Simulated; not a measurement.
# Phonon dispersion of Sr

Strontium (Sr, space group Fm3̄m, No. 225); a = 6.021 Å. The phonons were computed with PBE from force constants that density-functional perturbation theory gave on 4 × 4 × 4 wavevectors, at the computed lattice constants. Dots mark the points of the path between which the lines are smooth curves.

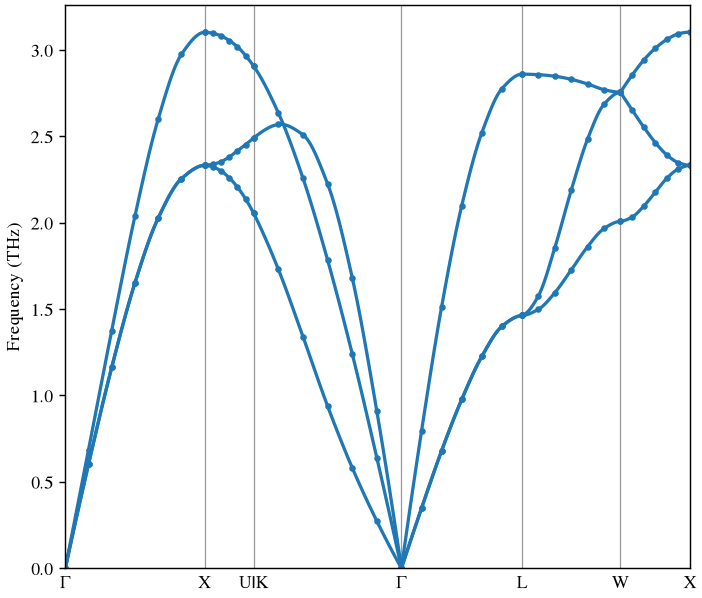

One atom in the primitive cell leaves just the three acoustic branches. On the lines shown the spectrum ends at 3.10 THz, at X. Along Γ–X, for example, the two lowest branches coincide: they are the transverse acoustic pair, which reaches 2.33 THz at X. The slopes of the acoustic branches next to Γ give speeds of sound towards X of 2.2 km/s for the two transverse waves and 2.5 km/s for the longitudinal one.

Run time: 16 s on 1 × NVIDIA GB200 (shared by up to 2 runs) with 16 threads of Arm Neoverse V2, shared host (DFPT phonons and electron-phonon coupling, PBE, Sr, 1 atom, k-mesh 12×12×12, cutoff 420 eV, q-mesh 4×4×4, dense mesh 16×16×16).
